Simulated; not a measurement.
# LaSbTe: crystal structure

LaSbTe (space group P4/nmm, No. 129); a = 4.367 Å and c = 9.448 Å. Cell and atoms were relaxed with PBEsol.

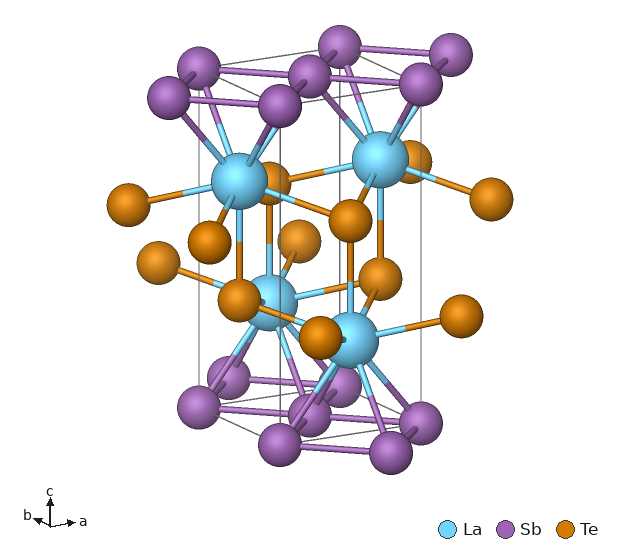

The frame is the conventional cell. Atoms beyond the cell are drawn where they complete the neighbours of those inside.

Each La has five Te and four Sb neighbours, four at 3.21 Å and five at 3.32–3.41 Å. Each Sb is bound to four La and four Sb. Each Te is bound to five La. The bonds link all atoms into one three-dimensional net.

With 2 formula units in a cell of 180.1 Å³ the density is 7.16 g/cm³. Whether LaSbTe takes this structure at room conditions isn't tested here.

Run time: 50 s on 8 threads of Arm Neoverse V2, shared host (cell relaxation, PBEsol, LaSbTe, 6 atoms, k-mesh 10×10×6, cutoff 420 eV).
